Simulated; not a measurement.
# CuPd (Skaergaardite, Pm-3m): phonon inputs changed

Aim: a phonon run on CuPd (Skaergaardite, Pm-3m) at the usual settings, then tests of other inputs against it.

Method: DFT PBEsol, scalar-relativistic, plane waves, PAW.

The database entry behind the starting cell differs from later determinations by our own check (about 0.35 % long), so it need not match the best structure at ambient conditions.

## (1) Set-up

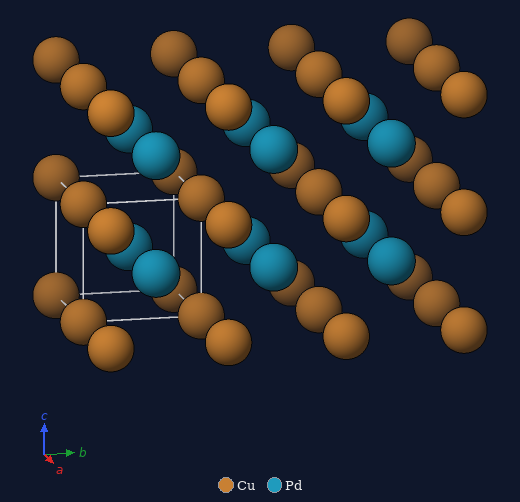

The cell as given, slightly off an axis (copper orange, palladium blue). 2×3×2 cells are drawn. Some periodic images of atoms are drawn too.

## (2) Modes at Γ

The cell comes from relaxations at this level that are not shown. The zone centre comes first: it holds the modes that light can see, as far as symmetry allows. No field response is asked, since the mesh shows no gap.

File input.yaml:

```yaml
crystal:
  lattice:
    - [2.9612935325, 0.0, 0.0]
    - [0.0, 2.9612935325, 0.0]
    - [0.0, 0.0, 2.9612935325]
  atoms:
    - { symbol: Cu, position: [0.0, 0.0, 0.0] }
    - { symbol: Pd, position: [0.5, 0.5, 0.5] }
kpoints:
  mp_grid: { grid: [16, 16, 16] }
hamiltonian:
  xc: pbesol
scf:
  occupations: { method: methfessel_paxton, width: 0.2 }
output:
  eigenvalues: true
phonons:
  method: dfpt
```

On the command line:

```
$ dft run input.yaml --threads 4 --pin off --max-ram 7168MiB --backend cpu --events-out ev --progress --plain --runs-dir out
```

Numbers of over 12 decimals in the logs are rounded to 6 here.

Log:

```text
Engine: dft, aarch64-unknown-linux-gnu
Pseudopotentials: kind: paw
Pseudopotential: Cu, paw, valence charge 19, recommended cutoff 420 eV (normal), Cu.paw
Pseudopotential: Pd, paw, valence charge 18, recommended cutoff 420 eV (normal), Pd.paw
Functional definition: PBEsol
  exchange = pbesol_x
  correlation = pbesol_c
Crystal: 2 atoms, lattice volume = 25.968 Å³
Basis set: ecut = 420 eV, 485 PW (Γ), exchange–correlation on 40×40×40 points (8 copies of the dense FFT grid, shifted against one another)
Bands: 23, of which v1, the nominal top of the filled ones, is band 19 counted from 1 (18 counted from 0)
Symmetry: 48 space group operations
k-points: 405 of 4096 (irreducible under 8 space group operations, time reversal used)
Non-local potential: Cu, projectors of the file, l = 0: 3, l = 1: 2, l = 2: 3, l = 3: 1
Non-local potential: Pd, projectors of the file, l = 0: 2, l = 1: 2, l = 2: 2, l = 3: 1
PAW form: soft (Blöchl's): semilocal exchange-correlation on the pseudo side does not see the compensation charge
PAW frozen core: Cu, regenerated for the run's functional, and the local potential with it (the file was generated under x = pbe(κ = 0.804, μ = 0.219515), c = pbe(β = 0.066725))
PAW frozen core: Pd, regenerated for the run's functional, and the local potential with it (the file was generated under x = pbe(κ = 0.804, μ = 0.219515), c = pbe(β = 0.066725))
PAW one-centre angular grid: Cu, 590 points (default); XC on 64 Gauss nodes
PAW one-centre angular grid: Pd, 590 points (default); XC on 64 Gauss nodes
Initial density: superposition of atomic densities (neutral atoms: chi_scale 0, normalization atom), corrected by the library's trained network
Initial wavefunctions: pseudopotential atomic-orbital guess
Functional: x = pbesol(κ = 0.804, μ = 0.123457), c = pbesol(β = 0.046)
SCF iter   1: F=—  HF=-13495.643376 eV  |F-HF|=—  |Δ(HF+E_count)|=         —  Δρ=1.56e-2  dr2=3.63e-2  ethr=1.77e-3  ⟨swp⟩=5.0  Hψ=37675  notcnv=0
preconditioner: auto → none  [metal: Δε(μ)=0.019 eV  Ē_g=10.761 eV  σ=0.200 eV  W_gap=0.08  n_scr=6 (ndim 8)  ℏωp=33.4 eV  f_vac=0.000  D(μ)=1.68/eV (n_scr^D=18)  sad-step TF]
SCF iter   2: F=—  HF=-13495.636590 eV  |F-HF|=—  |Δ(HF+E_count)|=   6.79e-3  S|Δr|=    0.00e0  Δρ=4.82e-3  dr2=4.23e-3  ethr=9.80e-5  ⟨swp⟩=2.4  Hψ=17149  notcnv=0
SCF iter   3: F=—  HF=-13495.635698 eV  |F-HF|=—  |Δ(HF+E_count)|=   8.92e-4  S|Δr|=    0.00e0  Δρ=8.79e-4  dr2=9.65e-5  ethr=1.14e-5  ⟨swp⟩=2.7  Hψ=14406  notcnv=0
SCF iter   4: F=—  HF=-13495.635673 eV  |F-HF|=—  |Δ(HF+E_count)|=   2.50e-5  S|Δr|=    0.00e0  Δρ=1.68e-4  dr2=4.83e-6  ethr=2.61e-7  ⟨swp⟩=1.3  Hψ=9954  notcnv=0
SCF iter   5: F=—  HF=-13495.635670 eV  |F-HF|=—  |Δ(HF+E_count)|=   2.63e-6  S|Δr|=    0.00e0  Δρ=2.95e-5  dr2=1.32e-7  ethr=1.30e-8  ⟨swp⟩=2.6  Hψ=13461  notcnv=0
SCF iter   6: F=—  HF=-13495.635668 eV  |F-HF|=—  |Δ(HF+E_count)|=   2.45e-6  S|Δr|=    0.00e0  Δρ=1.54e-6  dr2=1.71e-10  ethr=3.57e-10  ⟨swp⟩=2.4  Hψ=13886  notcnv=0
SCF iter   7: F=-13495.635668 eV  HF=-13495.635668 eV  |F-HF|=5.46e-12  |Δ(HF+E_count)|=  4.00e-11  S|Δr|=    0.00e0  Δρ=9.15e-8  dr2=3.85e-13  ethr=1.00e-12  ⟨swp⟩=6.4  Hψ=43933  notcnv=0
SCF 1 converged in 7 iterations: F = -13495.635668 eV  dr2 = 3.85e-13
  greatest PAW one-centre occupation: 1.000 electrons in one spin orbital (limit 2), on the Cu atom at site 0 (counted from 0), in its partial waves of l = 0
DFPT response loops at Γ: preconditioner auto → Kerker (q_TF=auto, 2.894 Å⁻¹) (partly filled bands, converged f_vac=0.000); β = 1.00, the filter's whole step (`scf.mixing.beta` (0.50) is not read by the response loops under this deck's `scf.mixing.preconditioner`; to damp them name `kerker` or `kerker_dos`, under which they read `scf.mixing.beta`, and type it under 1.00, their step now; both keys bind the ground state too); Broyden in place of MSR1
SCF converged after 7 iterations
Stability not checked: this state was not tested for a lower state beside it, because cold or Methfessel-Paxton smearing, or corrected tetrahedra, fill the levels in a way that the test cannot read (fill_not_monotonic; see scf.lower_state_search)
Free energy (F): -13495.635668 eV
Harris-Foulkes:  -13495.635668 eV  (|F-HF|=5.46e-12)
Internal energy: -13495.642187 eV  (E = F + TS)
E sigma→0 (E₀):  -13495.637297 eV
Entropy (-TS):   0.006519 eV (3.260 meV/atom)
Fermi energy:    18.417646 eV
--- Per-component energies (eV) ---
  E_band       = -469.445506
  E_kinetic    = 815.068368
  E_local      = -5801.560140  (includes V_loc(G=0)·N_el)
  E_nonlocal   = 612.396407
  E_hartree    = 2506.463156
  E_xc         = -257.054248
  E_vxc        = -327.029194  (∫ρ·V_xc dr)
  E_paw        = -5312.462938  (= ΣΔE_a)
  E_vpaw       = -781.247819  (= ΣTr[D̂ρ^β])
  E_aug_tail   = 0.000567  (compensation charges beyond the density's cutoff)
  E_ewald      = -6059.002085
  E_core_change = 0.508726  (= ΣΔE_core)
  E_smearing   = 0.006519  (= −TS)
  E_closure    = -0.000000  (closes the sum)
  Σ components = -13495.635668   (vs F -13495.635668, Δ=0.00e0)
--- Band table (eV; the first three rows and the last of 405) ---
  k-point 0: bands = [... 15 lower, 17.3177, 18.3336, 18.3336, 18.3336, 27.4343, 27.4343, 27.4343, 34.6728]
  k-point 1: bands = [... 15 lower, 17.3307, 18.2585, 18.2585, 18.3109, 26.9521, 27.5956, 27.5956, 34.6101]
  k-point 2: bands = [... 15 lower, 17.3688, 18.0519, 18.0519, 18.2439, 25.8096, 28.0594, 28.0594, 34.4319]
  k-point 404: bands = [... 15 lower, 17.1884, 18.2680, 18.2680, 24.9020, 26.4680, 26.4680, 26.4680, 27.9160]
--- Phonons (Γ-DFPT): 2 representative perturbations + reference, on 405 of 4096 k-points (Σ response iterations 8) ---
  k mesh reduced under 8 symmetry operations, with k and −k counted as one. Each operation leaves every solved perturbation unchanged. A smaller set is not used because it would not reduce the number of displacements times k-points to solve
  ASR residual: 4.594e-5 → 0.000e0 eV/Å²; symmetrization residual: 7.962e-6 eV/Å²
  ASR residual per site (eV/Å²): 1.27e-5 4.59e-5
  Γ frequencies (cm⁻¹): 0.00 0.00 0.00 223.44 223.44 223.44
  non-analytic LO–TO correction: not included (Born effective charges unavailable; polar crystals: no LO–TO splitting at Γ)
```

It took 18 s on 4 threads of Arm Neoverse V1, shared host; peak memory 0.94 GiB; 65 s of CPU time.

This step gave:

```
volume per atom                                         : 12.98 Å³
gap on the k-mesh                                       : 0 eV
sum-rule residual before enforcement                    : 4.59e-5 eV/Å²
point group                                             : m-3m
highest optical mode at the zone centre (no LO-TO term) : 223.4 cm⁻¹
lowest optical zone-centre mode                         : 223.4 cm⁻¹
```

Patterns of degenerate modes are one choice out of their space. The modes at Γ (shares of kinetic energy by element, %):

| mode | frequency (cm⁻¹) | symmetry | Cu % | Pd % |
| --- | --- | --- | --- | --- |
| 1 | 0.0 | acoustic | 37 | 63 |
| 2 | 0.0 | acoustic | 37 | 63 |
| 3 | 0.0 | acoustic | 37 | 63 |
| 4 | 223.4 | T1u | 63 | 37 |
| 5 | 223.4 | T1u | 63 | 37 |
| 6 | 223.4 | T1u | 63 | 37 |

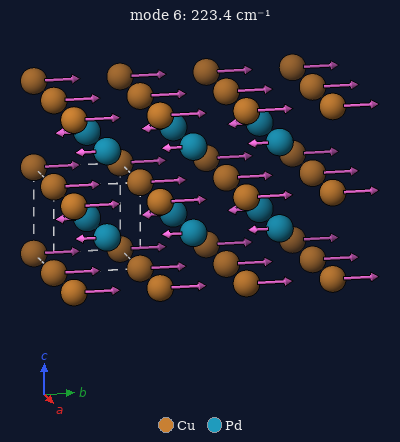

Displacement patterns of mode 6 at Γ; arrows are exaggerated. 2×3×2 cells are drawn. Some periodic images of atoms are drawn too.

Before it was imposed, the acoustic sum rule was missed by 4.6e-5 eV/Å². Small misses are needed for a sound result but don't prove that mesh and cutoff are converged. The lowest optical mode is real, 223 cm⁻¹.

## (3) The dispersion

Stability and thermal properties need the whole zone. Linear response on a 4×4×4 q mesh gives force constants as far as a supercell of that size would.

Edit input.yaml of step 2 so:

```diff
@@ -18 +18,8 @@
   method: dfpt
+  qmesh: [4, 4, 4]
+  temperatures: { t_max: 1000, t_step: 50 }
+  qpath:
+    path:
+      - [[0.0, 0.0, 0.0], [0.0, 0.5, 0.0], [0.5, 0.5, 0.0], [0.0, 0.0, 0.0], [0.5, 0.5, 0.5], [0.0, 0.5, 0.0]]
+      - [[0.5, 0.5, 0.5], [0.5, 0.5, 0.0]]
+    npoints: 10
```

Log:

```text
[...]
Crystal: 2 atoms, lattice volume = 25.968 Å³
Basis set: ecut = 420 eV, 485 PW (Γ), exchange–correlation on 40×40×40 points (8 copies of the dense FFT grid, shifted against one another)
Bands: 23, of which v1, the nominal top of the filled ones, is band 19 counted from 1 (18 counted from 0)
Symmetry: 48 space group operations
k-points: 165 of 4096
[...]
SCF iter   1: F=—  HF=-13495.643345 eV  |F-HF|=—  |Δ(HF+E_count)|=         —  Δρ=1.56e-2  dr2=3.63e-2  ethr=1.77e-3  ⟨swp⟩=5.0  Hψ=15337  notcnv=0
[...]
SCF iter   7: F=-13495.635668 eV  HF=-13495.635668 eV  |F-HF|=3.64e-12  |Δ(HF+E_count)|=  4.00e-11  S|Δr|=    0.00e0  Δρ=9.18e-8  dr2=4.01e-13  ethr=1.00e-12  ⟨swp⟩=6.4  Hψ=17932  notcnv=0
SCF 1 converged in 7 iterations: F = -13495.635668 eV  dr2 = 4.01e-13
[...]
phonons: the bands overlap, so this run is a metal and interpolates without the dipole-dipole term. If the crystal is really an insulator or semiconductor, its LO-TO splitting is missing
NSCF: frozen V_eff on 165 k-points
[...]
DFPT response loops at q = (0, 0, 0) (fractional): preconditioner auto → Kerker (q_TF=auto, 2.894 Å⁻¹) (partly filled bands, converged f_vac=0.000); β = 1.00, the filter's whole step (`scf.mixing.beta` (0.50) is not read by the response loops under this deck's `scf.mixing.preconditioner`; to damp them name `kerker` or `kerker_dos`, under which they read `scf.mixing.beta`, and type it under 1.00, their step now; both keys bind the ground state too); Broyden in place of MSR1
[...]
SCF converged after 7 iterations
[...]
Free energy (F): -13495.635668 eV
[...]
Internal energy: -13495.642187 eV  (E = F + TS)
E sigma→0 (E₀):  -13495.637297 eV
Entropy (-TS):   0.006519 eV (3.260 meV/atom)
Fermi energy:    18.417646 eV
[...]
--- Band table (eV; the first three rows and the last of 165) ---
  k-point 0: bands = [... 15 lower, 17.3177, 18.3336, 18.3336, 18.3336, 27.4343, 27.4343, 27.4343, 34.6728]
  k-point 1: bands = [... 15 lower, 17.3307, 18.2585, 18.2585, 18.3109, 26.9521, 27.5956, 27.5956, 34.6101]
  k-point 2: bands = [... 15 lower, 17.3688, 18.0519, 18.0519, 18.2439, 25.8096, 28.0594, 28.0594, 34.4319]
  k-point 164: bands = [... 15 lower, 17.1884, 18.2680, 18.2680, 24.9020, 26.4680, 26.4680, 26.4680, 27.9160]
--- Phonons (Γ-DFPT): 2 representative perturbations + reference (Σ response iterations 8) ---
  ASR residual: 4.028e-5 → 0.000e0 eV/Å²; symmetrization residual: 5.389e-6 eV/Å²
  ASR residual per site (eV/Å²): 2.21e-5 4.03e-5
  Γ frequencies (cm⁻¹): 0.00 0.00 0.00 223.44 223.44 223.44
--- Phonons (arbitrary-q DFPT): 10 irreducible q on the 4×4×4 mesh ---
  q = [0.0000, 0.0000, 0.0000] (star 1, of the zone-centre solve; hermiticity 1.48e-6, symmetrization 1.91e-12): -0.00 0.00 0.00 223.44 223.44 223.44
  q = [0.0000, 0.0000, 0.2500] (star 6, 4 solved perturbations in 4032 linear systems a pass and spin channel, the states on 1296 of 4096 k-point pairs; hermiticity 1.74e-6, symmetrization 2.03e-12): 84.67 84.67 112.35 210.82 210.82 220.79
[...]
q = [0.0000, 0.2500, -0.5000] (star 12, 6 solved perturbations on 1296 of 4096 k-point pairs; hermiticity 1.59e-6, symmetrization 4.36e-9): 95.08 107.32 134.56 185.57 225.94 230.01
[...]
sum rule: each row above includes the acoustic sum rule's correction from the zone centre's row sums; it moved no ω² by more than (0.32 cm⁻¹)²
  mesh force constants: q→R imaginary residual 3.62e-18; ASR residual 4.028e-5 → 0.000e0 eV/Å²; symmetrization residual 1.066e-14 eV/Å²
  interpolated dispersion: 62 rows × 6 modes
  density of states and harmonic sums: on the 24×24×24 q-mesh, interpolated from the force constants of a 4×4×4 supercell (no non-analytic term)
  largest difference from the sums on the solved wave vectors: F 1.12e-2 eV, S 1.52e-5 and C_V 4.02e-6 eV/K
  zero-point energy: 0.059534 eV/cell   skipped modes (ω ≤ 0): 3   left out of the sums: 3.62e-5 of the cell's modes: C_V's classical limit lies that fraction below 3 k_B per atom; for a crystal, a wire or a layer, F and S can be off by more, and a phonons.interpolated_qmesh denser along its periods is the remedy for the sampling
```

Run time: 9.8 min. Hardware: 4 threads; peak memory 3.5 GiB.

Numbers from this step:

```
sum-rule residual before enforcement                    : 4.03e-5 eV/Å²
lowest frequency on the path                            : 0 cm⁻¹
highest frequency on the path or at a solved wavevector : 245.4 cm⁻¹
mean frequency                                          : 160.1 cm⁻¹
Debye temperature (second moment)                       : 317 K
logarithmic mean frequency                              : 146.8 cm⁻¹
lowest mode on the q mesh (acoustic modes at Γ apart)   : 37.36 cm⁻¹
zero-point energy per atom                              : 29.77 meV
heat capacity at 300 K                                  : 23.62 J/(mol atoms K)
vibrational entropy at 300 K                            : 34.38 J/(mol atoms K)
```

Frequencies (cm⁻¹) solved at each irreducible wavevector; negative means imaginary. Frequencies by wavevector, by row:

| q in reciprocal lattice units | star | mode 1 | mode 2 | mode 3 | mode 4 | mode 5 | mode 6 |
| --- | --- | --- | --- | --- | --- | --- | --- |
| 0 0 0 | 1 | 0 | 0 | 0 | 223.4 | 223.4 | 223.4 |
| 0 0 0.25 | 6 | 84.7 | 84.7 | 112.3 | 210.8 | 210.8 | 220.8 |
| 0 0 -0.5 | 3 | 136.6 | 136.6 | 176.6 | 189.2 | 189.2 | 198 |
| 0 0.25 0.25 | 12 | 37.4 | 108.8 | 158.1 | 194.2 | 200.8 | 234.4 |
| 0 0.25 -0.5 | 12 | 95.1 | 107.3 | 134.6 | 185.6 | 225.9 | 230 |
| 0 -0.5 -0.5 | 3 | 49.6 | 49.6 | 134.1 | 183.4 | 245.4 | 245.4 |
| 0.25 0.25 0.25 | 8 | 95.5 | 95.5 | 130.1 | 210.3 | 217.9 | 217.9 |
| 0.25 0.25 -0.5 | 12 | 88.8 | 101.1 | 148.9 | 187.3 | 224 | 227.5 |
| 0.25 -0.5 -0.5 | 6 | 101.8 | 101.8 | 146.9 | 183.8 | 225.5 | 225.5 |
| -0.5 -0.5 -0.5 | 1 | 160.2 | 160.2 | 160.2 | 179.6 | 179.6 | 179.6 |

Symmetry leaves 10 wavevectors to solve. The lowest mode among them, the acoustic zeros apart, lies at q = (0, 0.25, 0.25) and is real, 37.4 cm⁻¹.

## (4) Test: looser force threshold

The change under test: looser force threshold. Small displacements give small forces, which a loose threshold can swamp. Against the base run the input also has finite displacements, to which this key belongs, in place of linear response, in the unit cell and a cap on SCF iterations.

input.yaml, the sections that differ from step 3:

```yaml
scf:
  occupations: { method: methfessel_paxton, width: 0.2 }
  max_iter: 90
phonons:
  method: fd
  supercell: [1, 1, 1]
  dr2_threshold: 0.0001
  amplitude: 0.002
# crystal, kpoints, hamiltonian, output: as in step 3
```

Log:

```text
Warning: phonons.dr2_threshold = 1e-4 eV is looser than this run's default, which is 1e-7 eV or tighter. The error in the forces grows as the threshold's square root, so leave the key out unless less accurate forces are enough
[...]
Crystal: 2 atoms, lattice volume = 25.968 Å³
Basis set: ecut = 420 eV, 485 PW (Γ), exchange–correlation on 40×40×40 points (8 copies of the dense FFT grid, shifted against one another)
Bands: 23, of which v1, the nominal top of the filled ones, is band 19 counted from 1 (18 counted from 0)
Symmetry: 48 space group operations
k-points: 165 of 4096
[...]
SCF iter   1: F=—  HF=-13495.643368 eV  |F-HF|=—  |Δ(HF+E_count)|=         —  Δρ=1.56e-2  dr2=3.63e-2  ethr=1.77e-3  ⟨swp⟩=5.0  Hψ=15337  notcnv=0
[...]
SCF iter   5: F=-13495.635668 eV  HF=-13495.635668 eV  |F-HF|=4.05e-8  |Δ(HF+E_count)|=   6.74e-7  S|Δr|=    0.00e0  Δρ=2.92e-5  dr2=1.30e-7  ethr=1.28e-8  ⟨swp⟩=5.8  Hψ=15859  notcnv=0
SCF 1 converged in 5 iterations: F = -13495.635668 eV  dr2 = 1.30e-7
[...]
Symmetry: 8 space group operations
k-points: 405 of 4096 (time reversal used)
[...]
iter 1 solved again at ethr=4.91e-8 eV; its pass at ethr=3.10e-3 eV (dr2=1.82e-5 eV) is discarded
[...]
SCF iter   3: F=-13495.635653 eV  HF=-13495.635653 eV  |F-HF|=1.49e-9  |Δ(HF+E_count)|=   3.23e-7  S|Δr|=    0.00e0  Δρ=1.24e-5  dr2=1.55e-8  ethr=2.47e-9  ⟨swp⟩=4.1  Hψ=33134  notcnv=0
SCF 2 converged in 3 iterations: F = -13495.635653 eV  dr2 = 1.55e-8
[...]
SCF iter   3: F=-13495.635653 eV  HF=-13495.635653 eV  |F-HF|=4.78e-8  |Δ(HF+E_count)|=   4.44e-7  S|Δr|=    0.00e0  Δρ=4.38e-5  dr2=1.60e-7  ethr=4.31e-9  ⟨swp⟩=4.0  Hψ=31996  notcnv=0
SCF 3 converged in 3 iterations: F = -13495.635653 eV  dr2 = 1.60e-7
WARN: the harmonic batch's force constants are those of the typed 0.002 Å and are not confirmed by those of another step (scf.occupations.method, Limitations): at a shorter step the SCFs' stop would leave too much of the work: a tighter phonons.dr2_threshold lets one be taken
SCF converged after 5 iterations
[...]
Free energy (F): -13495.635668 eV
[...]
Internal energy: -13495.642187 eV  (E = F + TS)
E sigma→0 (E₀):  -13495.637297 eV
Entropy (-TS):   0.006519 eV (3.260 meV/atom)
Fermi energy:    18.417585 eV
[...]
--- Band table (eV; the first three rows and the last of 165) ---
  k-point 0: bands = [... 15 lower, 17.3176, 18.3336, 18.3336, 18.3336, 27.4343, 27.4343, 27.4343, 34.6728]
  k-point 1: bands = [... 15 lower, 17.3306, 18.2585, 18.2585, 18.3109, 26.9520, 27.5955, 27.5955, 34.6101]
  k-point 2: bands = [... 15 lower, 17.3687, 18.0518, 18.0518, 18.2439, 25.8096, 28.0593, 28.0593, 34.4319]
  k-point 164: bands = [... 15 lower, 17.1882, 18.2681, 18.2681, 24.9018, 26.4680, 26.4680, 26.4680, 27.9159]
--- Phonons: 2 displaced members + reference (amplitude 0.002 Å, Σ member SCF iterations 6) ---
  symmetry images taken by strict's conditions (phonons.symmetry_images: auto; settled by no image being taken that strict refuses)
  ASR residual: 2.721e-1 → 0.000e0 eV/Å²; symmetrization residual: 6.083e-3 eV/Å²
  largest component of a force at the reference: 1.1e-28 eV/Å
  ASR residual per site (eV/Å²): 3.36e-2 2.72e-1
  Γ frequencies (cm⁻¹): 0.00 0.00 0.00 224.19 224.19 224.19
[...]
```

Elapsed: 10 s, on 4 threads; peak memory 0.56 GiB.

The run finished. A setting was moved off its sound value on purpose, so it serves as a test and not as the result.

The fault put into the input: a force threshold too loose for the displacement.

[end of part 1 of 2]

[Logs are printed without paths, hosts, clocks, repeated set-up lines and the standing remarks that a program may print on its own settings, such as how far it seeks lower states.]

[Hosts, paths, dates, database ids (printed as entryN), source tags and the programs' standing remarks are cut or masked in the printed files.]
